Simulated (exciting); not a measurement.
# The Hf L₃ absorption edge of Li₂HfN₂, electron and core hole interacting

Li₂HfN₂, trigonal, space group P3̄m1 (No. 164), a = 3.237 Å and c = 5.424 Å. The absorbing Hf atom has six N at 2.22 Å as nearest neighbours. The all-electron program exciting solved the Bethe–Salpeter equation for the Hf L₃ edge on LDA bands, with 24 empty bands on 5 × 5 × 2 k-points and a Lorentzian half width of 2.4 eV. The curves differ in how much of the interaction between the excited electron and the core hole they keep.

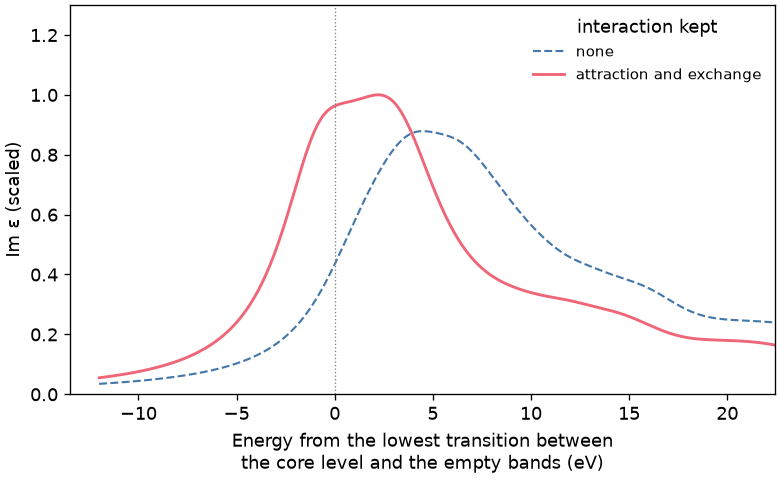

In the range drawn the curve without any interaction is highest at 4.5 eV, the one with the full interaction at 2.2 eV. Of the absorption drawn, the part below 3 eV rises from 26 to 50 %: the attraction between the electron and the hole moves weight down. The first bright line lies 1.0 eV below the plot's zero: there the electron is bound to the core hole, though the broadening merges the line with its neighbours. On 50 k-points such energies aren't converged. Leaving out the exchange part of the interaction changes the curve by at most 1 % of its height. With 50 k-points the small features at higher energy aren't all real. Absolute edge energies aren't given, since Kohn–Sham levels miss them by far. The run says nothing on whether this crystal structure is the stable one.

Unless a measurement is named, the values are calculated.

Wall times in the study that this comes from, which may hold more runs than are used here (exciting, LDA, LAPW, Li2HfN2, 5 atoms), on shared hosts:

| run | k-mesh | empty bands | hardware | runs | wall time |
| --- | --- | --- | --- | --- | --- |
| SCF | 5×5×3 | – | 4 MPI ranks of Intel Xeon at 2.70GHz | 2 | 44 to 51 s each |
| core-level BSE | 5×5×2 | 24 | 4 MPI ranks of Intel Xeon at 2.70GHz | 1 | 16 min |
| independent-particle core spectrum, from stored matrix elements | 5×5×2 | 24 | 4 threads of Intel Xeon at 2.70GHz | 1 | 4.5 s |
| core-level BSE without exchange, from stored matrix elements | 5×5×2 | 24 | 4 threads of Intel Xeon at 2.70GHz | 1 | 2.2 min |

Each time is that of one step. Some steps read the files of earlier runs, which need not all be listed here.
